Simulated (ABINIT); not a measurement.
Single-point calculation, with input and output: BaTiO3 (part 1 of 3)

BaTiO3 (R3m, 5 atoms in the cell), computed with Kohn-Sham DFT of a periodic cell, LDA, PseudoDojo NC SR LDA v0.4.1 standard, no spin polarisation (ABINIT 10.8.3).

The structure derives from an entry of the Crystallography Open Database.

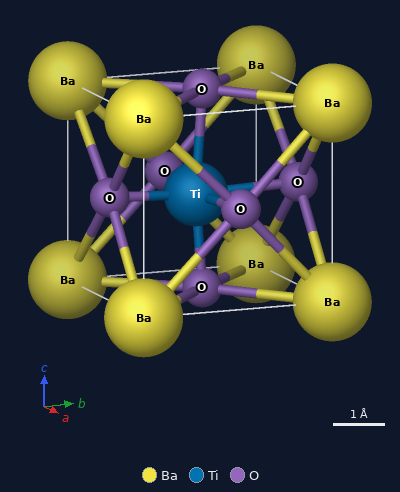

Figure 1. The structure (ball-and-stick view of the cell of the calculation, seen slightly off an axis). An atom can appear more than once, as a periodic image.

Input file:
```
# Pseudopotentials
pp_dirpath "./"
pseudos "Ba.upf, Ti.upf, O.upf"

# Structure
acell 3*1.0 Angstrom
rprim
     2.8273666084     1.6323808724     2.3183934932
    -2.8273666084     1.6323808724     2.3183934932
     0.0000000000    -3.2647617449     2.3183934932
ntypat 3
znucl 56 22 8
natom 5
typat 1 2 3 3 3
xred
     0.0000000000     0.0000000000     0.0000000000
     0.4845000000     0.4845000000     0.4845000000
     0.5086000000     0.0175000000     0.5086000000
     0.0175000000     0.5086000000     0.5086000000
     0.5086000000     0.5086000000     0.0175000000

# Plane-wave basis
ecut 35.0

# k points
kptopt 1
ngkpt 5 5 5
nshiftk 1
shiftk 0.0 0.0 0.0

# Exchange and correlation
ixc 7

# Bands and occupations
nband 24
occopt 3
tsmear 0.00183747

# SCF cycle
nstep 100
tolvrs 1.0e-10

# Output
iomode 3
prtwf 0
prtden 0
prteig 0
prtebands 0
enunit 2
prtvol 2
```

Hardware: 1 thread of Arm Neoverse V2, 24 GiB of memory available, shared host.

Run as:
```bash
abinit run.abi > log 2>&1
```

What the program printed:
```
.Version 10.8.3 of ABINIT
 Symmetries : space group R3 m (#160); Bravais hR (rhombohedral)
================================================================================
 Values of the parameters that define the memory need of the present run
     intxc =       0    ionmov =       0      iscf =       7    lmnmax =       6
     lnmax =       6     mgfft =      45  mpssoang =       3    mqgrid =    3001
     natom =       5  nloc_mem =       1    nspden =       1   nspinor =       1
    nsppol =       1      nsym =       6    n1xccc =    2501    ntypat =       3
    occopt =       3   xclevel =       1
       mpw =        4305          nfft =       91125          nkpt =          19
================================================================================
================================================================================

--------------------------------------------------------------------------------
------------- Echo of variables that govern the present computation ------------
--------------------------------------------------------------------------------
 -outvars: echo values of preprocessed input variables --------
            acell      1.8897261259E+00  1.8897261259E+00  1.8897261259E+00 Bohr
              amu      1.37327000E+02  4.78800000E+01  1.59994000E+01
             ecut      3.50000000E+01 Hartree
           enunit           2
              ixc           7
         kptrlatt        5    0    0      0    5    0      0    0    5
          kptrlen      3.78342068E+01
            natom           5
            nband          24
            ngfft          45      45      45
             nkpt          19
            nstep         100
             nsym           6
           ntypat           3
           occopt           3
           prtden           0
        prtebands           0
           prteig           0
           prtvol           2
            prtwf           0
            rprim      2.8273666084E+00  1.6323808724E+00  2.3183934932E+00
                      -2.8273666084E+00  1.6323808724E+00  2.3183934932E+00
                       0.0000000000E+00 -3.2647617449E+00  2.3183934932E+00
          spgroup         160
           tolvrs      1.00000000E-10
           tsmear      1.83747000E-03 Hartree
            typat      1  2  3  3  3
           xangst      0.0000000000E+00  0.0000000000E+00  0.0000000000E+00
                       3.9331936042E-17 -4.8449679528E-11  3.3697849424E+00
                       1.3885197414E+00 -8.0166224649E-01  2.3988417474E+00
                      -1.3885197414E+00 -8.0166224649E-01  2.3988417474E+00
                       6.7350030354E-17  1.6033244929E+00  2.3988417474E+00
            xcart      0.0000000000E+00  0.0000000000E+00  0.0000000000E+00
                       7.4326587121E-17 -9.1556625196E-11  6.3679706443E+00
                       2.6239220316E+00 -1.5149220913E+00  4.5331539220E+00
                      -2.6239220316E+00 -1.5149220913E+00  4.5331539220E+00
                       1.2727311194E-16  3.0298441825E+00  4.5331539220E+00
             xred      0.0000000000E+00  0.0000000000E+00  0.0000000000E+00
                       4.8450000000E-01  4.8450000000E-01  4.8450000000E-01
                       5.0860000000E-01  1.7500000000E-02  5.0860000000E-01
                       1.7500000000E-02  5.0860000000E-01  5.0860000000E-01
                       5.0860000000E-01  5.0860000000E-01  1.7500000000E-02
            znucl       56.00000   22.00000    8.00000

================================================================================

 chkinp: Checking input parameters for consistency.

================================================================================
== DATASET  1 ==================================================================

--- !DatasetInfo
iteration_state: {dtset: 1, }
dimensions: {natom: 5, nkpt: 19, mband: 24, nsppol: 1, nspinor: 1, nspden: 1, mpw: 4305, }
cutoff_energies: {ecut:  35.0, pawecutdg:  -1.0, }
electrons: {nelect:   4.00000000E+01, charge:   0.00000000E+00, occopt:   3.00000000E+00, tsmear:   1.83747000E-03, }
meta: {optdriver: 0, ionmov: 0, optcell: 0, iscf: 7, paral_kgb: 0, }
...

 Exchange-correlation functional for the present dataset will be:
  LDA: Perdew-Wang 92 LSD fit to Ceperley-Alder data - ixc=7
  J.P.Perdew and Y.Wang, PRB 45, 13244 (1992)

 Real(R)+Recip(G) space primitive vectors, cartesian coordinates (Bohr,Bohr^-1):
 R(1)=  5.3429485  3.0847528  4.3811288  G(1)=  0.0935813  0.0540292  0.0760839
 R(2)= -5.3429485  3.0847528  4.3811288  G(2)= -0.0935813  0.0540292  0.0760839
 R(3)=  0.0000000 -6.1695056  4.3811288  G(3)=  0.0000000 -0.1080584  0.0760839
 Unit cell volume ucvol=  4.3325005E+02 bohr^3
 Angles (23,13,12)=  8.98370000E+01  8.98370000E+01  8.98370000E+01 degrees

 getcut: wavevector=  0.0000  0.0000  0.0000  ngfft=  45  45  45
         ecut(hartree)=     35.000   => boxcut(ratio)=   2.18345

--- Pseudopotential description ------------------------------------------------
- pspini: atom type   1  psp file is ./Ba.upf
12 -1012 2 -1 1912                            pspcod,pspxc,lmax,lloc,mmax
     nproj     2     2     2

- pspini: atom type   2  psp file is ./Ti.upf
12 -1012 2 -1 1568                            pspcod,pspxc,lmax,lloc,mmax
     nproj     2     2     2

- pspini: atom type   3  psp file is ./O.upf
12 -1012 2 -1 926                             pspcod,pspxc,lmax,lloc,mmax
     nproj     2     2     1

   2.38488445E+03                                ecore*ucvol(ha*bohr**3)
--------------------------------------------------------------------------------

================================================================================

--- !BeginCycle
iteration_state: {dtset: 1, }
solver: {iscf: 7, nstep: 100, nline: 4, wfoptalg: 0, }
tolerances: {tolvrs: 1.00E-10, }
...

     iter   Etot(hartree)      deltaE(h)  residm     vres2
 ETOT  1  -136.79643337514    -1.368E+02 1.527E-01 1.751E+03
 ETOT  2  -129.77173455753     7.025E+00 2.372E-01 2.671E+04
 ETOT  3  -137.32031656997    -7.549E+00 3.365E-02 4.062E+02
 ETOT  4  -137.33789467430    -1.758E-02 1.610E-02 2.660E+02
 ETOT  5  -137.38158376686    -4.369E-02 6.981E-03 6.604E+01
 ETOT  6  -137.39325341784    -1.167E-02 5.300E-03 1.077E+01
 ETOT  7  -137.39561151751    -2.358E-03 7.149E-03 1.051E-02
 ETOT  8  -137.39559750800     1.401E-05 8.299E-03 1.217E-01
 ETOT  9  -137.39562021017    -2.270E-05 3.951E-03 2.568E-03
 ETOT 10  -137.39562097298    -7.628E-07 2.641E-03 8.240E-06
 ETOT 11  -137.39562097935    -6.374E-09 1.356E-03 3.083E-06
 ETOT 12  -137.39562098078    -1.426E-09 1.437E-03 4.880E-07
 ETOT 13  -137.39562098094    -1.577E-10 1.039E-03 3.821E-10
 ETOT 14  -137.39562098094    -4.434E-12 5.606E-04 2.810E-09
 ETOT 15  -137.39562098094    -7.674E-13 8.672E-04 3.211E-10
 ETOT 16  -137.39562098094    -5.116E-13 1.818E-04 5.472E-11

 At SCF step   16       vres2   =  5.47E-11 < tolvrs=  1.00E-10 =>converged.

 Cartesian components of stress tensor (hartree/bohr^3)
  sigma(1 1)=  2.42708528E-04  sigma(3 2)=  1.86165054E-13
  sigma(2 2)=  2.42708529E-04  sigma(3 1)=  0.00000000E+00
  sigma(3 3)=  2.44002506E-04  sigma(2 1)=  0.00000000E+00

--- !ResultsGS
iteration_state: {dtset: 1, }
comment   : Summary of ground state results
lattice_vectors:
- [  5.3429485,   3.0847528,   4.3811288, ]
- [ -5.3429485,   3.0847528,   4.3811288, ]
- [  0.0000000,  -6.1695056,   4.3811288, ]
lattice_lengths: [   7.56684,    7.56684,    7.56684, ]
lattice_angles: [ 89.837,  89.837,  89.837, ] # degrees, (23, 13, 12)
lattice_volume:   4.3325005E+02
convergence: {deltae: -5.116E-13, res2:  5.472E-11, residm:  1.818E-04, diffor: null, }
etotal    :  -1.37395621E+02
entropy   :   0.00000000E+00
fermie    :   2.70461177E-01
cartesian_stress_tensor: # hartree/bohr^3
- [  2.42708528E-04,   0.00000000E+00,   0.00000000E+00, ]
- [  0.00000000E+00,   2.42708529E-04,   1.86165054E-13, ]
- [  0.00000000E+00,   1.86165054E-13,   2.44002506E-04, ]
pressure_GPa:  -7.1534E+00
xred      :
- [  0.0000E+00,   0.0000E+00,   0.0000E+00, Ba]
- [  4.8450E-01,   4.8450E-01,   4.8450E-01, Ti]
- [  5.0860E-01,   1.7500E-02,   5.0860E-01,  O]
- [  1.7500E-02,   5.0860E-01,   5.0860E-01,  O]
- [  5.0860E-01,   5.0860E-01,   1.7500E-02,  O]
cartesian_forces: # hartree/bohr
- [  1.83315740E-20,   7.02799971E-20,  -3.06786756E-03, ]
- [ -5.11398533E-20,  -4.24351291E-20,  -1.80309709E-04, ]
- [ -2.66866046E-04,   1.54075184E-04,   1.08272576E-03, ]
- [  2.66866046E-04,   1.54075184E-04,   1.08272576E-03, ]
- [ -1.77325267E-20,  -3.08150367E-04,   1.08272576E-03, ]
force_length_stats: {min:   1.80309709E-04, max:   3.06786756E-03, mean:   1.32506910E-03, }
...

 Integrated electronic density in atomic spheres:
 ------------------------------------------------
 Atom  Sphere_radius  Integrated_density
    1        2.00000          5.27721150
    2        2.00000          9.46050330
    3        2.00000          6.19691689
    4        2.00000          6.19691689
    5        2.00000          6.19691689
================================================================================

 ----iterations are completed or convergence reached----

 Mean square residual over all n,k,spin=   11.787E-07; max=  18.177E-05
   0.0000  0.0000  0.0000    1  1.74114E-04 kpt; spin; max resid(k); each band:
  4.36E-17 5.33E-17 5.50E-17 9.13E-17 1.31E-17 2.07E-17 6.10E-17 8.65E-17
  1.58E-17 1.73E-17 2.50E-17 6.19E-15 1.50E-14 1.54E-16 4.71E-14 2.02E-13
  5.09E-14 1.62E-13 1.79E-13 1.38E-13 1.08E-10 6.96E-09 2.53E-10 1.74E-04
   0.2000  0.0000  0.0000    1  2.77825E-05 kpt; spin; max resid(k); each band:
  4.47E-17 5.88E-17 5.60E-17 8.56E-17 1.13E-17 4.57E-17 7.98E-17 8.39E-17
  1.54E-17 1.84E-17 3.62E-17 3.20E-16 5.14E-16 2.15E-15 8.08E-15 1.46E-16
  3.10E-15 2.70E-15 3.22E-15 2.49E-13 3.98E-10 2.29E-09 1.31E-09 2.78E-05
   0.4000  0.0000  0.0000    1  4.06274E-07 kpt; spin; max resid(k); each band:
  4.59E-17 6.45E-17 5.59E-17 8.32E-17 8.21E-18 8.36E-17 7.76E-17 6.27E-17
  1.28E-17 1.51E-17 7.18E-17 1.21E-15 1.24E-16 9.50E-17 8.33E-16 2.78E-16
  8.35E-16 3.97E-16 8.27E-15 2.68E-14 5.16E-12 5.70E-10 7.89E-09 4.06E-07
   0.2000  0.2000  0.0000    1  3.01874E-05 kpt; spin; max resid(k); each band:
  4.62E-17 5.24E-17 7.18E-17 7.79E-17 9.89E-18 6.02E-17 9.33E-17 7.54E-17
  3.88E-17 1.52E-17 3.71E-17 2.68E-15 5.69E-16 1.72E-15 3.76E-15 4.45E-16
  3.98E-15 1.98E-15 3.43E-14 2.11E-16 9.42E-11 6.32E-10 2.74E-10 3.02E-05
   0.4000  0.2000  0.0000    1  1.07795E-07 kpt; spin; max resid(k); each band:
  4.77E-17 6.45E-17 6.52E-17 7.50E-17 7.28E-18 8.59E-17 8.15E-17 7.16E-17
  3.39E-17 1.15E-17 5.18E-17 5.06E-16 4.22E-16 1.15E-16 2.13E-16 4.12E-16
  8.44E-16 8.56E-16 1.00E-15 2.43E-16 9.00E-12 8.23E-10 2.28E-10 1.08E-07
  -0.4000  0.2000  0.0000    1  1.14014E-07 kpt; spin; max resid(k); each band:
  4.77E-17 6.39E-17 6.52E-17 7.48E-17 7.25E-18 8.71E-17 8.14E-17 7.13E-17
  3.69E-17 1.12E-17 4.99E-17 5.16E-16 2.56E-16 3.73E-16 6.28E-16 1.19E-15
  7.00E-16 1.01E-15 8.09E-16 8.35E-16 1.60E-11 2.71E-10 2.15E-09 1.14E-07
  -0.2000  0.2000  0.0000    1  6.85143E-05 kpt; spin; max resid(k); each band:
  4.63E-17 5.32E-17 6.91E-17 7.75E-17 9.85E-18 6.03E-17 8.64E-17 7.65E-17
  4.24E-17 1.50E-17 3.28E-17 2.08E-15 1.85E-16 8.30E-16 9.42E-16 7.72E-16
  5.16E-15 4.78E-15 3.70E-14 2.54E-15 2.11E-10 3.25E-10 3.84E-09 6.85E-05
   0.4000  0.4000  0.0000    1  3.28500E-09 kpt; spin; max resid(k); each band:
  4.94E-17 5.49E-17 7.94E-17 7.21E-17 5.59E-18 8.71E-17 9.38E-17 7.92E-17
  6.06E-17 5.84E-17 4.94E-18 1.53E-16 1.31E-16 1.16E-15 4.85E-16 3.20E-16
  1.15E-15 4.26E-16 3.10E-16 1.86E-16 2.10E-11 1.28E-11 1.48E-11 3.28E-09
  -0.4000  0.4000  0.0000    1  2.70876E-08 kpt; spin; max resid(k); each band:
  4.96E-17 5.49E-17 7.83E-17 7.20E-17 5.60E-18 8.81E-17 8.81E-17 8.29E-17
  6.09E-17 5.46E-17 4.88E-18 1.63E-16 2.69E-16 5.96E-16 3.81E-16 3.17E-16
  6.13E-16 3.01E-16 3.18E-16 1.97E-16 9.19E-12 6.78E-12 5.56E-11 2.71E-08
   0.2000  0.2000  0.2000    1  1.59788E-05 kpt; spin; max resid(k); each band:
  4.69E-17 5.31E-17 5.61E-17 9.12E-17 8.62E-18 5.98E-17 9.07E-17 9.02E-17
  3.01E-17 3.38E-17 3.56E-17 1.22E-16 2.18E-16 2.75E-16 1.26E-15 6.33E-16
  4.52E-15 8.26E-15 3.15E-15 3.40E-16 1.86E-12 8.28E-10 1.10E-09 1.60E-05
   0.4000  0.2000  0.2000    1  1.43246E-05 kpt; spin; max resid(k); each band:
  4.83E-17 6.35E-17 5.66E-17 8.33E-17 6.57E-18 7.98E-17 8.09E-17 7.61E-17
  2.09E-17 4.79E-17 3.80E-17 5.17E-16 2.77E-16 2.25E-15 1.24E-16 1.14E-15
  1.87E-16 2.89E-15 8.05E-16 3.20E-16 1.15E-11 4.28E-10 3.05E-10 1.43E-05
  -0.4000  0.2000  0.2000    1  1.95925E-06 kpt; spin; max resid(k); each band:
  4.83E-17 6.26E-17 5.69E-17 8.29E-17 6.53E-18 8.14E-17 8.15E-17 7.41E-17
  2.04E-17 5.12E-17 3.61E-17 6.15E-16 1.92E-16 7.76E-16 2.57E-16 4.55E-16
  1.46E-15 6.73E-16 1.85E-15 5.79E-16 2.32E-11 4.62E-10 1.59E-10 1.96E-06
  -0.2000  0.2000  0.2000    1  1.81767E-04 kpt; spin; max resid(k); each band:
  4.69E-17 5.27E-17 5.70E-17 8.78E-17 8.63E-18 6.03E-17 8.45E-17 8.65E-17
  2.96E-17 3.73E-17 3.22E-17 4.70E-16 5.85E-16 8.26E-16 2.05E-15 5.37E-16
  2.03E-15 2.84E-15 7.95E-15 2.58E-15 7.48E-11 2.03E-09 8.42E-10 1.82E-04
   0.4000  0.4000  0.2000    1  2.90125E-08 kpt; spin; max resid(k); each band:
  4.98E-17 5.47E-17 7.61E-17 7.42E-17 5.28E-18 8.35E-17 8.24E-17 7.64E-17
  3.35E-17 4.78E-17 3.80E-17 1.21E-16 9.80E-16 1.97E-16 2.29E-16 2.49E-16
  3.89E-16 8.15E-16 4.36E-16 1.39E-16 7.30E-12 5.99E-11 4.04E-12 2.90E-08
  -0.4000  0.4000  0.2000    1  1.20319E-07 kpt; spin; max resid(k); each band:
  4.99E-17 5.46E-17 7.53E-17 7.47E-17 5.27E-18 8.63E-17 7.65E-17 7.93E-17
  3.65E-17 4.72E-17 3.32E-17 1.21E-16 5.56E-16 2.04E-16 5.86E-16 5.53E-16
  4.73E-16 6.61E-16 4.25E-16 2.25E-16 5.96E-11 1.47E-11 3.87E-11 1.20E-07
  -0.2000  0.4000  0.2000    1  2.18630E-06 kpt; spin; max resid(k); each band:
  4.84E-17 6.30E-17 5.60E-17 8.47E-17 6.54E-18 8.02E-17 7.96E-17 7.60E-17
  2.29E-17 4.81E-17 3.54E-17 4.66E-16 1.48E-16 2.80E-16 2.52E-16 2.77E-16
  3.83E-16 4.49E-16 3.28E-16 8.12E-16 5.27E-12 1.09E-09 1.02E-09 2.19E-06
  -0.4000 -0.4000  0.2000    1  5.32930E-08 kpt; spin; max resid(k); each band:
  4.99E-17 5.45E-17 7.51E-17 7.54E-17 5.26E-18 8.65E-17 8.21E-17 7.49E-17
  3.79E-17 4.73E-17 3.37E-17 1.48E-16 6.10E-16 1.59E-16 3.28E-16 2.41E-16
  3.36E-16 4.98E-16 4.37E-16 2.04E-16 2.45E-12 7.24E-11 2.71E-11 5.33E-08
   0.4000  0.4000  0.4000    1  6.65791E-06 kpt; spin; max resid(k); each band:
  5.09E-17 5.44E-17 5.43E-17 9.13E-17 4.65E-18 5.47E-17 9.07E-17 7.04E-17
  3.14E-17 3.07E-17 4.33E-17 5.10E-17 3.47E-16 1.43E-15 5.29E-16 1.21E-15
  2.90E-16 3.03E-16 7.35E-16 8.41E-17 1.87E-09 4.85E-12 3.72E-09 6.66E-06
  -0.4000  0.4000  0.4000    1  1.31215E-05 kpt; spin; max resid(k); each band:
  5.09E-17 5.45E-17 5.44E-17 9.11E-17 4.67E-18 7.35E-17 6.69E-17 7.76E-17
  3.02E-17 3.51E-17 3.77E-17 4.69E-17 5.00E-16 5.07E-16 4.10E-16 2.54E-16
  4.92E-16 6.53E-16 1.43E-16 5.28E-17 3.99E-10 7.93E-10 6.36E-10 1.31E-05
 reduced coordinates (array xred) for    5 atoms
       0.000000000000      0.000000000000      0.000000000000
       0.484500000000      0.484500000000      0.484500000000
       0.508600000000      0.017500000000      0.508600000000
       0.017500000000      0.508600000000      0.508600000000
       0.508600000000      0.508600000000      0.017500000000
 rms dE/dt=  7.1303E-03; max dE/dt=  1.3443E-02; dE/dt below (all hartree)
    1       0.013443004846      0.013443004846      0.013443004846
    2       0.000792242120      0.000792242120      0.000792242120
    3      -0.003790711175     -0.006642414283     -0.003790711175
    4      -0.006642414283     -0.003790711175     -0.003790711175
    5      -0.003790711175     -0.003790711175     -0.006642414283

 cartesian coordinates (angstrom) at end:
    1      0.00000000000000     0.00000000000000     0.00000000000000
    2      0.00000000000000    -0.00000000004845     3.36978494236620
    3      1.38851974138524    -0.80166224648650     2.39884174741404
    4     -1.38851974138524    -0.80166224648650     2.39884174741404
    5      0.00000000000000     1.60332449286953     2.39884174741404
```
